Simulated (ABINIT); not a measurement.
## A GW chain in ABINIT: AlP (F-43m)

Aim: the G0W0 gap of AlP (F-43m) on LDA, step by step.

Method: LDA and many-body steps on it, plane waves, in ABINIT 10.8.3.

**1. The structure**

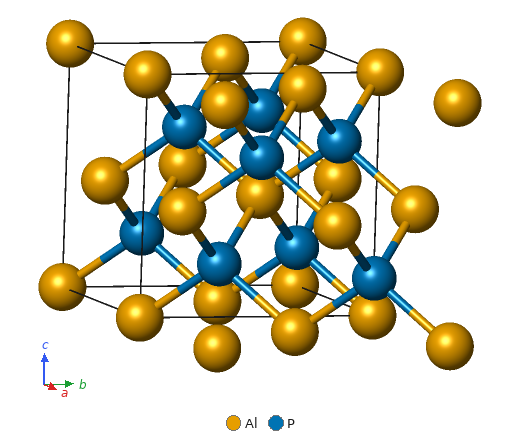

The starting structure, seen slightly off an axis (aluminium orange, phosphorus blue). 2×1×1 cells are drawn. This picture shows the conventional cell, with its axes. Bonds to atoms that aren't drawn are left out. Some periodic images of atoms are drawn too.

As a file:

```cif
data_structure
_symmetry_space_group_name_H-M 'F-43m'
_symmetry_Int_Tables_number 216
_cell_length_a 5.4730
_cell_length_b 5.4730
_cell_length_c 5.4730
_cell_angle_alpha 90.000
_cell_angle_beta 90.000
_cell_angle_gamma 90.000
_cell_volume 163.93
loop_
_atom_site_label
_atom_site_type_symbol
_atom_site_symmetry_multiplicity
_atom_site_Wyckoff_symbol
_atom_site_fract_x
_atom_site_fract_y
_atom_site_fract_z
_atom_site_occupancy
Al1 Al 4 a 0.00000 0.00000 0.00000 1
P1 P 4 c 0.25000 0.25000 0.25000 1
```

The cell and positions are those that the Materials Project relaxed with its own functionals (PBE, PBE+U or r2SCAN), kept fixed.

**2. Ground state**

This step: ABINIT 10.8.3; DFT, LDA, plane waves, norm-conserving pseudopotentials.

The ground-state density comes first.

File run.abi:

```
acell 3*1.0 Angstrom
rprim 
  -0.000000000000 2.736483713000 2.736483713000
  2.736483713000 -0.000000000000 2.736483713000
  2.736483713000 2.736483713000 -0.000000000000
ntypat 2
znucl 13 15
natom 2
typat 1 2
xred 
  0.000000000000 0.000000000000 0.000000000000
  0.750000000000 0.750000000000 0.750000000000
pp_dirpath "pseudos"
pseudos "Al.upf, P.upf"
ecut 18
ngkpt 6 6 6
nshiftk 1
shiftk 0 0 0
kptopt 1
chksymbreak 0
nband 9
occopt 1
tolvrs 1e-10
nstep 60
prtwf 0
indata_prefix "in"
outdata_prefix "out"
tmpdata_prefix "tmp"
```

Launch:

```sh
$ OMP_NUM_THREADS=1 mpirun -n 4 abinit run.abi > log
```

Numbers of over 12 decimals in the logs are rounded to 6 here.

The log of the run:

```text
.Version 10.8.3 of ABINIT. v10.8.2 released Aug 2026.

 Symmetries : space group F-4 3 m (#216); Bravais cF (face-center cubic)
================================================================================
 Values of the parameters that define the memory need of the present run
     intxc =       0    ionmov =       0      iscf =       7    lmnmax =       6
     lnmax =       6     mgfft =      30  mpssoang =       3    mqgrid =    3001
     natom =       2  nloc_mem =       1    nspden =       1   nspinor =       1
    nsppol =       1      nsym =      24    n1xccc =    2501    ntypat =       2
    occopt =       1   xclevel =       1
-    mband =           9        mffmem =           1         mkmem =           4
       mpw =        1018          nfft =       27000          nkpt =          16
================================================================================
  Rough estimation (10% accuracy) of disk space for files :
================================================================================

--------------------------------------------------------------------------------
------------- Echo of variables that govern the present computation ------------
--------------------------------------------------------------------------------
 -outvars: echo values of preprocessed input variables --------
            acell      1.8897261259E+00  1.8897261259E+00  1.8897261259E+00 Bohr

      chksymbreak           0
             ecut      1.80000000E+01 Hartree
-          fftalg         312

              ixc       -1012
              kpt      0.00000000E+00  0.00000000E+00  0.00000000E+00
                       1.66666667E-01  0.00000000E+00  0.00000000E+00
                       3.33333333E-01  0.00000000E+00  0.00000000E+00
                       5.00000000E-01  0.00000000E+00  0.00000000E+00
                       1.66666667E-01  1.66666667E-01  0.00000000E+00
                       3.33333333E-01  1.66666667E-01  0.00000000E+00
                       5.00000000E-01  1.66666667E-01  0.00000000E+00
                      -3.33333333E-01  1.66666667E-01  0.00000000E+00
                      -1.66666667E-01  1.66666667E-01  0.00000000E+00
   [... 5 further rows ...]
                      -3.33333333E-01  3.33333333E-01  1.66666667E-01
                      -3.33333333E-01  5.00000000E-01  1.66666667E-01
         kptrlatt        6    0    0      0    6    0      0    0    6
          kptrlen      4.38791275E+01
P           mkmem           4
            natom           2
            nband           9
            ngfft          30      30      30
             nkpt          16
            nstep          60
             nsym          24
           ntypat           2
              occ      2.000000  2.000000  2.000000  2.000000  0.000000  0.000000
[...]
prtwf           0
            rprim     -0.0000000000E+00  2.7364837130E+00  2.7364837130E+00
[...]
spgroup         216

           tolvrs      1.00000000E-10

             xred      0.0000000000E+00  0.0000000000E+00  0.0000000000E+00
[...]
znucl       13.00000   15.00000

================================================================================

 chkinp: Checking input parameters for consistency.

================================================================================
== DATASET  1 ==================================================================
-   mpi_nproc: 4, omp_nthreads: 1 (-1 if OMP is not activated)

--- !DatasetInfo
iteration_state: {dtset: 1, }
dimensions: {natom: 2, nkpt: 16, mband: 9, nsppol: 1, nspinor: 1, nspden: 1, mpw: 1018, }
cutoff_energies: {ecut:  18.0, pawecutdg:  -1.0, }
electrons: {nelect:   8.00000000E+00, charge:   0.00000000E+00, occopt:   1.00000000E+00, tsmear:   1.00000000E-02, }

 Real(R)+Recip(G) space primitive vectors, cartesian coordinates (Bohr,Bohr^-1):
 R(1)=  0.0000000  5.1712048  5.1712048  G(1)= -0.0966893  0.0966893  0.0966893
 R(2)=  5.1712048  0.0000000  5.1712048  G(2)=  0.0966893 -0.0966893  0.0966893
 R(3)=  5.1712048  5.1712048  0.0000000  G(3)=  0.0966893  0.0966893 -0.0966893
 Unit cell volume ucvol=  2.7657008E+02 bohr^3
 Angles (23,13,12)=  6.00000000E+01  6.00000000E+01  6.00000000E+01 degrees

 getcut: wavevector=  0.0000  0.0000  0.0000  ngfft=  30  30  30
         ecut(hartree)=     18.000   => boxcut(ratio)=   2.15028

--- Pseudopotential description ------------------------------------------------
- Al Generated using ONCVPSP code by D. R. Hamann
- 13.00000   3.00000  180309                  znucl, zion, pspdat
12 -1012 2 -1 1854                            pspcod,pspxc,lmax,lloc,mmax
     nproj     2     2     2
  pspatm : epsatm=    0.57439143
         --- l  ekb(1:nproj) -->
[...]
pspatm: atomic psp has been read  and splines computed

- P Generated using ONCVPSP code by D. R. Hamann
- 15.00000   5.00000  180309                  znucl, zion, pspdat
12 -1012 2 -1 1298                            pspcod,pspxc,lmax,lloc,mmax
     nproj     2     2     2
  pspatm : epsatm=    7.03163270
         --- l  ekb(1:nproj) -->
[...]
2   -3.024864   -0.802189
 pspatm: atomic psp has been read  and splines computed

   6.08481930E+01                                ecore*ucvol(ha*bohr**3)
--------------------------------------------------------------------------------

_setup2: Arith. and geom. avg. npw (full set) are    1007.847    1007.817

================================================================================

--- !BeginCycle
iteration_state: {dtset: 1, }
solver: {iscf: 7, nstep: 60, nline: 4, wfoptalg: 0, }
tolerances: {tolvrs: 1.00E-10, }

     iter   Etot(hartree)      deltaE(h)  residm     vres2
 ETOT  1  -9.343761    -9.344E+00 2.859E-02 3.860E+01
 ETOT  2  -9.360909    -1.715E-02 9.911E-04 2.039E+00
 ETOT  3  -9.361593    -6.836E-04 3.335E-04 4.189E-02
 ETOT  4  -9.361600    -6.885E-06 1.103E-03 9.162E-04
 ETOT  5  -9.361600    -9.322E-08 9.697E-05 7.425E-06
 ETOT  6  -9.361600    -5.763E-10 3.860E-04 3.800E-07
 ETOT  7  -9.361600    -3.869E-11 1.529E-04 4.277E-09
 ETOT  8  -9.361600    -9.752E-13 1.984E-04 3.312E-11

 At SCF step    8       vres2   =  3.31E-11 < tolvrs=  1.00E-10 =>converged.

 Cartesian components of stress tensor (hartree/bohr^3)
  sigma(1 1)=  7.34972801E-05  sigma(3 2)=  0.00000000E+00
  sigma(2 2)=  7.34972801E-05  sigma(3 1)=  0.00000000E+00
  sigma(3 3)=  7.34972801E-05  sigma(2 1)=  0.00000000E+00

--- !ResultsGS
iteration_state: {dtset: 1, }
comment   : Summary of ground state results
lattice_vectors:
- [ -0.0000000,   5.1712048,   5.1712048, ]
- [  5.1712048,  -0.0000000,   5.1712048, ]
- [  5.1712048,   5.1712048,  -0.0000000, ]
lattice_lengths: [   7.31319,    7.31319,    7.31319, ]
lattice_angles: [ 60.000,  60.000,  60.000, ] # degrees, (23, 13, 12)
lattice_volume:   2.7657008E+02
convergence: {deltae: -9.752E-13, res2:  3.312E-11, residm:  1.984E-04, diffor: null, }
etotal    :  -9.36159986E+00
entropy   :   0.00000000E+00
fermie    :   1.48008836E-01
cartesian_stress_tensor: # hartree/bohr^3
- [  7.34972801E-05,   0.00000000E+00,   0.00000000E+00, ]
- [  0.00000000E+00,   7.34972801E-05,   0.00000000E+00, ]
- [  0.00000000E+00,   0.00000000E+00,   7.34972801E-05, ]
pressure_GPa:  -2.1624E+00
xred      :
- [  0.0000E+00,   0.0000E+00,   0.0000E+00, Al]
- [  7.5000E-01,   7.5000E-01,   7.5000E-01,  P]
cartesian_forces: # hartree/bohr
- [ -0.00000000E+00,  -0.00000000E+00,  -0.00000000E+00, ]
- [ -0.00000000E+00,  -0.00000000E+00,  -0.00000000E+00, ]
force_length_stats: {min:   0.00000000E+00, max:   0.00000000E+00, mean:   0.00000000E+00, }

 Integrated electronic density in atomic spheres:
 ------------------------------------------------
 Atom  Sphere_radius  Integrated_density
    1        2.00000          0.94135514
    2        2.00000          2.87064761
================================================================================

 ----iterations are completed or convergence reached----

 Mean square residual over all n,k,spin=   22.743E-07; max=  19.841E-05
 reduced coordinates (array xred) for    2 atoms
       0.000000000000      0.000000000000      0.000000000000
       0.750000000000      0.750000000000      0.750000000000
 rms dE/dt=  0.0000E+00; max dE/dt=  0.0000E+00; dE/dt below (all hartree)
    1       0.000000000000      0.000000000000      0.000000000000
    2       0.000000000000      0.000000000000      0.000000000000

 cartesian coordinates (angstrom) at end:
    1      0.000000     0.000000     0.000000
    2      4.104726     4.104726     4.104726

 cartesian forces (hartree/bohr) at end:
    1     -0.000000    -0.000000    -0.000000
    2     -0.000000    -0.000000    -0.000000
 frms,max,avg= 0.0000000E+00 0.0000000E+00   0.000E+00  0.000E+00  0.000E+00 h/b

 cartesian forces (eV/Angstrom) at end:
    1     -0.000000    -0.000000    -0.000000
    2     -0.000000    -0.000000    -0.000000
 frms,max,avg= 0.0000000E+00 0.0000000E+00   0.000E+00  0.000E+00  0.000E+00 e/A
 length scales=  1.889726125908  1.889726125908  1.889726125908 bohr
              =  1.000000000000  1.000000000000  1.000000000000 angstroms
 prteigrs : about to open file out_EIG
 Fermi (or HOMO) energy (hartree) =   0.14801   Average Vxc (hartree)=  -0.33906
 Eigenvalues (hartree) for nkpt=  16  k points:
 kpt#   1, nband=  9, wtk=  0.00463, kpt=  0.0000  0.0000  0.0000 (reduced coord)
  -0.27364    0.14801    0.14801    0.14801    0.25926    0.31210    0.31210    0.31210
   0.47124
 prteigrs : prtvol=0 or 1, do not print more k-points.

--- !EnergyTerms
iteration_state     : {dtset: 1, }
comment             : Components of total free energy in Hartree
kinetic             :  3.39034140928129E+00
hartree             :  9.22128625343265E-01
xc                  : -3.16702049060161E+00
Ewald energy        : -8.69929725170264E+00
psp_core            :  2.20010032409473E-01
local_psp           : -3.52719096566228E+00
non_local_psp       :  1.49942878581539E+00
total_energy        : -9.36159985511711E+00
total_energy_eV     : -2.54742109537911E+02
band_energy         : -1.23324736195207E-01

 Cartesian components of stress tensor (hartree/bohr^3)
  sigma(1 1)=  7.34972801E-05  sigma(3 2)=  0.00000000E+00
  sigma(2 2)=  7.34972801E-05  sigma(3 1)=  0.00000000E+00
  sigma(3 3)=  7.34972801E-05  sigma(2 1)=  0.00000000E+00

-Cartesian components of stress tensor (GPa)         [Pressure= -2.1624E+00 GPa]
- sigma(1 1)=  2.16236464E+00  sigma(3 2)=  0.00000000E+00
- sigma(2 2)=  2.16236464E+00  sigma(3 1)=  0.00000000E+00
- sigma(3 3)=  2.16236464E+00  sigma(2 1)=  0.00000000E+00

== END DATASET(S) ==============================================================
================================================================================

 -outvars: echo values of variables after computation  --------
           etotal     -9.3615998551E+00
            nband           9
             nkpt          16
          spgroup         216
 [... the other variables as echoed above ...]

 Calculation completed.
```

Elapsed: 2.6 s, on 4 MPI ranks of Arm Neoverse V2, shared host; peak memory 0.07 GiB.

This step gave:

```yaml
total_energy: -254.7421 eV
gap: 1.463 eV
k_of_the_valence_top: 0, 0, 0
k_of_the_conduction_bottom: 0.5, 0.5, 0
least_direct_gap: 3.027 eV
pressure: -2.162 GPa
```

The gap is indirect, with the least direct gap 1.56 eV higher.

The cutoff was set for levels, not for stress, so the pressure can be off by some GPa.

[end of part 1 of 3]

[Paths, hosts, dates, memory and timing lines, banners, echoed tables and standing remarks are left out of the program output.]

[Logs are printed without paths, hosts, clocks, repeated set-up lines and the standing remarks that a program may print on its own settings, such as how far it seeks lower states.]

[Runs of the session that timed out or met a known fault of the program may be left out.]

[Hosts, paths, dates, database ids (printed as entryN), source tags and the programs' standing remarks are cut or masked in the printed files.]

[G0W0 gaps are taken among the corrected bands and points alone; a level outside them can change the order at an edge.]

[Where the unnamed code stands beside ABINIT at settings called matched, ABINIT's density can come from a denser mesh and the files from another edition; pairs whose starting gaps differed by over 0.03 eV were left out, so agreement reads better than it is.]
